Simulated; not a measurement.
# AlNH4 (triplet): correlated methods under varied settings at distance Al1–H4 along a hydrogen transfer = 1.930 Å

What do other methods and options give for AlNH4 (triplet) at this geometry, and how long do they take?

Method: the settings change from run to run; program: unnamed code, Gaussian basis.

7 further runs of the same task are left out: 6 that didn't finish, 1 set aside as unsound or not needed.

### 1 The system

The geometry derives from fragments relaxed apart (PBE0/def2-TZVP) and kept rigid, so it is no stationary point. A hydrogen atom is moved between rigid fragments.

6 atoms, charge 0, spin multiplicity 3.

Atoms are counted from 1 here; the program's logs count them from 0.

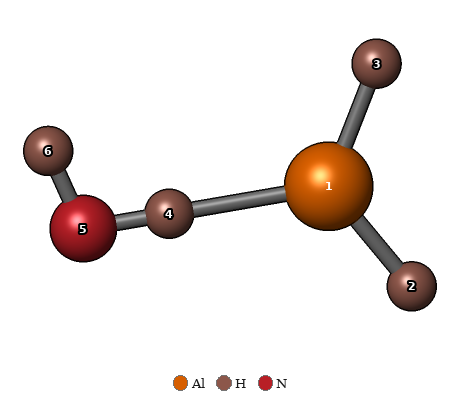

The structure; aluminium orange, hydrogen brown, nitrogen red; atoms are numbered from 1 in the order of the file.

### 2 NEVPT2(2,9)/6-31G

File in.yaml:

```yaml
crystal:
  periodic: [false, false, false]
  atoms:
    - {symbol: Al, position_ang: [-1.004256, 0.022483, 0.000000]}
    - {symbol: H, position_ang: [-1.797179, 1.395868, 0.000000]}
    - {symbol: H, position_ang: [-1.797180, -1.350901, 0.000000]}
    - {symbol: H, position_ang: [0.925744, 0.022483, 0.000000]}
    - {symbol: N, position_ang: [1.965744, 0.022483, 0.000000]}
    - {symbol: H, position_ang: [2.234826, -0.981743, 0.000000]}
basis:
  gaussian: {orbitals: 6-31G}
magnetization: {spin_polarized: false, initial_magnetization: 2}
correlation: {method: sc_nevpt2, electrons: outside_noble_gas, active_space: {window: {electrons: 2, orbitals: 9}}}
```

The run is started by

```console
$ dft run in.yaml --threads 1 --pin off --events-out ev --progress --plain --max-ram 2393MiB
```

Log:

```text
Functional definition: HF
  name "HF"
  cite "Fock, Z. Phys. 61, 126 (1930) doi:10.1007/BF01340294"
  parent pbe
  exchange = exact_x
  correlation = 0
398 factors; integrals over basis functions are off by at most 2.8e-4 eV
mean field evaluation 1: about -8121.2537 eV, gradient 1.5e1 eV
mean field evaluation 2: about -8121.2550 eV, gradient 1.5e1 eV
mean field evaluation 4: about -8122.2366 eV, gradient 2.2e0 eV
mean field evaluation 8: about -8122.2569 eV, gradient 1.6e-3 eV
mean field evaluation 16: about -8118.7100 eV, gradient 6.5e-1 eV
mean field evaluation 32: about -8121.4355 eV, gradient 3.6e0 eV
mean field -8122.25686679 eV, -298.4874343910 hartree, gradient 3.1e-6 eV, S^2 2.000000; 6 other end points of the search recorded, 0 dependent functions left out
reference -8122.25686679 eV, -298.4874343910 hartree; 13, 11 occupied and 17, 19 virtual orbitals, 398 factors
state -8122.29956233 eV, -298.4890034232 hartree
state -8122.29956233 eV, -298.4890034232 hartree; corrected -8125.63697461 eV, -298.6116510624 hartree
state -8122.29951630 eV, -298.4890017318 hartree
state -8122.29951630 eV, -298.4890017318 hartree; corrected -8125.65735161 eV, -298.6123999032 hartree
state -8122.29951630 eV, -298.4890017318 hartree; corrected -8125.65735161 eV, -298.6123999032 hartree
WARN: 5 active orbitals are nearly empty or full. The corrections depend on them more than the energy does, and are more stable in an active space without them
WARN: the results are in doubt because another end's mean lies 0.000 eV lower, and its corrected mean 0.020 eV higher
Total energy: -8125.65735161 eV, -298.6123999032 hartree
In doubt: another end's mean lies 0.000 eV lower, and its corrected mean 0.020 eV higher
```

Wall time 7 s (1 thread of Arm Neoverse V2, shared host).

From the report: 36 determinants; active occupations 1.00, 1.00, 0.00, 0.00, 0.00, 0.00, 0.00, 0.00, 0.00. Mind the lines of doubt at the end of the log.

### 3 CCSD(T)/def2-mTZVP

Changes to in.yaml since step 2:

```diff
@@ -10,4 +10,5 @@
 basis:
-  gaussian: {orbitals: 6-31G}
+  gaussian: {orbitals: def2-mTZVP}
 magnetization: {spin_polarized: false, initial_magnetization: 2}
-correlation: {method: sc_nevpt2, electrons: outside_noble_gas, active_space: {window: {electrons: 2, orbitals: 9}}}
+hamiltonian: {xc: {name: PBE}}
+correlation: {method: ccsd_t, electrons: outside_noble_gas, diis_vectors: 12}
```

The command is unchanged.

Log, cut to the lines that bear on the results:

```text
Functional definition: PBE
  name "PBE"
  cite "Perdew, Burke & Ernzerhof, Phys. Rev. Lett. 77, 3865 (1996) doi:10.1103/PhysRevLett.77.3865"
  parent pbe
[...]
493 factors; integrals over basis functions are off by at most 1.2e-3 eV
[...]
mean field -8142.16208999 eV, -299.2189378514 hartree, gradient 8.7e-6 eV, S^2 2.000000; 5 other end points of the search recorded, 0 dependent functions left out
[...]
6 core orbitals not correlated: weight in the atoms' cores, before any rotation towards them, 1.000 or more for the frozen orbitals, at most 0.000 for the correlated occupied ones
reference -8123.77991467 eV, -298.5434053685 hartree; 7, 5 occupied and 40, 42 virtual orbitals, 493 factors
second order -5.54212234 eV of doubles, -0.46362520 eV of singles
cycle   1  -6.38276555 eV  change   -3.8e-1 eV  update   6.0e-2
[...]
cycle  10  -6.65320393 eV  change    3.2e-6 eV  update   1.3e-5
perturbative correction -0.15390058 eV, -0.0056557420 hartree
Total energy: -8130.58701919 eV, -298.7935618453 hartree
```

Wall time 6.5 s (1 thread of Arm Neoverse V2, shared host).

From the report: correlation -6.8071 eV; T1 0.024; largest double amplitude 0.03. The orbitals are Kohn-Sham ones, so correlation energy and T1 don't compare with those on Hartree-Fock orbitals.

### 4 BCCD on UHF/cc-pVDZ

Changes to in.yaml since step 3:

```diff
@@ -10,5 +10,6 @@
 basis:
-  gaussian: {orbitals: def2-mTZVP}
-magnetization: {spin_polarized: false, initial_magnetization: 2}
-hamiltonian: {xc: {name: PBE}}
-correlation: {method: ccsd_t, electrons: outside_noble_gas, diis_vectors: 12}
+  gaussian: {orbitals: cc-pVDZ}
+magnetization: {spin_polarized: true, initial_magnetization: 2}
+correlation: {method: bccd, electrons: outside_noble_gas, diis_vectors: 12}
+scf: {lower_state_search: light}
+output: {forces: true}
```

Same command.

Log, cut to the lines that bear on the results:

```text
Functional definition: HF
  name "HF"
  cite "Fock, Z. Phys. 61, 126 (1930) doi:10.1007/BF01340294"
  parent pbe
[...]
489 factors; integrals over basis functions are off by at most 1.5e-3 eV
[...]
mean field -8124.29702275 eV, -298.5624087397 hartree, gradient 1.9e-6 eV, S^2 2.019792; 4 other end points of the search recorded, 0 dependent functions left out
determinant -8124.29702275 eV, -298.5624087397 hartree, with singles and doubles -8131.00882524 eV, -298.8090629319 hartree
determinant -8122.78243927 eV, -298.5067488234 hartree, with singles and doubles -8129.65650710 eV, -298.7593661570 hartree
determinant -8121.98621572 eV, -298.4774881477 hartree, with singles and doubles -8128.72892674 eV, -298.7252782074 hartree
6 core orbitals not correlated: weight in the atoms' cores, before any rotation towards them, 1.000 or more for the frozen orbitals, at most 0.000 for the correlated occupied ones
reference -8124.29702275 eV, -298.5624087397 hartree; 7, 5 occupied and 39, 41 virtual orbitals, 489 factors
second order -5.64817747 eV of doubles, -0.00000000 eV of singles
cycle   1  -6.70587504 eV  change    5.9e-3 eV  update   3.3e-3
[...]
cycle  10  -6.70547675 eV  change    2.8e-7 eV  update   7.5e-7
[...]
Total energy: -8131.00249950 eV, -298.8088304651 hartree
Atom 0 at    -1.004256     0.022483     0.000000 Å, force    -1.238235    -0.000862    -0.000000 eV/Å
Atom 1 at    -1.797179     1.395868     0.000000 Å, force    -0.166704     0.169865    -0.000000 eV/Å
Atom 2 at    -1.797180    -1.350901     0.000000 Å, force    -0.186045    -0.191910    -0.000000 eV/Å
Atom 3 at     0.925744     0.022483     0.000000 Å, force    -0.135905    -0.225125    -0.000000 eV/Å
Atom 4 at     1.965744     0.022483     0.000000 Å, force     1.991216     0.350731     0.000000 eV/Å
Atom 5 at     2.234826    -0.981743     0.000000 Å, force    -0.264328    -0.102699    -0.000000 eV/Å
Dipole moment:    -0.028858    -0.272975     0.000000 e Å
```

It took 6.5 s on 1 thread of Arm Neoverse V2, shared host.

From the report: ⟨S²⟩ of the determinant 2.020 (pure triplet: 2.00); correlation -6.7055 eV; largest double amplitude 0.03.

### 5 CCSD(T)/def2-SVP

Changes to in.yaml since step 4:

```diff
@@ -10,6 +10,6 @@
 basis:
-  gaussian: {orbitals: cc-pVDZ}
+  gaussian: {orbitals: def2-SVP, fitting: {mean_field: def2-universal-jkfit}}
 magnetization: {spin_polarized: true, initial_magnetization: 2}
-correlation: {method: bccd, electrons: outside_noble_gas, diis_vectors: 12}
-scf: {lower_state_search: light}
-output: {forces: true}
+hamiltonian: {xc: {name: B3LYP}}
+correlation: {method: ccsd_t, electrons: outside_noble_gas}
+accuracy: high
```

Launched as before.

Log, cut to the lines that bear on the results:

```text
Functional definition: B3LYP
  name "B3LYP"
  cite "Stephens, Devlin, Chabalowski & Frisch, J. Phys. Chem. 98, 11623 (1994) doi:10.1021/j100096a001"
  cite "Becke, Phys. Rev. A 38, 3098 (1988) doi:10.1103/PhysRevA.38.3098"
  cite "Lee, Yang & Parr, Phys. Rev. B 37, 785 (1988) doi:10.1103/PhysRevB.37.785"
  cite "Vosko, Wilk & Nusair, Can. J. Phys. 58, 1200 (1980) doi:10.1139/p80-159"
[...]
277 factors; integrals over basis functions are off by at most 4.1e-1 eV
[...]
mean field -8144.89935077 eV, -299.3195303297 hartree, gradient 4.7e-8 eV, S^2 2.005506; 2 other end points of the search recorded, 0 dependent functions left out
6 core orbitals not correlated: weight in the atoms' cores, before any rotation towards them, 1.000 or more for the frozen orbitals, at most 0.000 for the correlated occupied ones
reference -8120.42459711 eV, -298.4200997224 hartree; 7, 5 occupied and 39, 41 virtual orbitals, 277 factors
second order -5.87601963 eV of doubles, -0.22393066 eV of singles
cycle   1  -6.67388243 eV  change   -5.8e-1 eV  update   5.8e-2
[...]
cycle  24  -6.93135723 eV  change   1.1e-10 eV  update  8.3e-10
perturbative correction -0.13909444 eV, -0.0051116265 hartree
Total energy: -8127.49504879 eV, -298.6799340289 hartree
```

Run time: 4.4 s. Hardware: 1 thread of Arm Neoverse V2, shared host.

From the report: ⟨S²⟩ of the determinant 2.006 (pure triplet: 2.00); correlation -7.0705 eV; T1 0.016; largest double amplitude 0.03. The orbitals are Kohn-Sham ones, so correlation energy and T1 don't compare with those on Hartree-Fock orbitals.

### 6 The runs in one table

Where basis and cores are those of an earlier UCCSDT(Q)/cc-pVDZ run (-8131.1702 eV), and the state is the same kind, the miss against it is given. † marks a result that the program doubts.

```
                               level         correlated  functions  energy (eV)  from UCCSDT(Q) (meV)   time
                 NEVPT2(2,9)/6-31G †  outside noble gas         30   -8125.6574                          7 s
CCSD(T)/def2-mTZVP (on PBE orbitals)  outside noble gas         53   -8130.5870                        6.5 s
                 BCCD on UHF/cc-pVDZ  outside noble gas         52   -8131.0025                 167.7  6.5 s
CCSD(T)/def2-SVP (on B3LYP orbitals)  outside noble gas         52   -8127.4950                        4.4 s
```

### 7 Summary of results

| quantity | value |
| --- | --- |
| runs | 4 |
| quickest | CCSD(T)/def2-SVP (on B3LYP orbitals), 4.4 s |
| slowest | NEVPT2(2,9)/6-31G †, 7 s |

In words: Total energies in different bases, with other cores or another treatment of relativity can't be set against each other. The times lie within a factor of two.
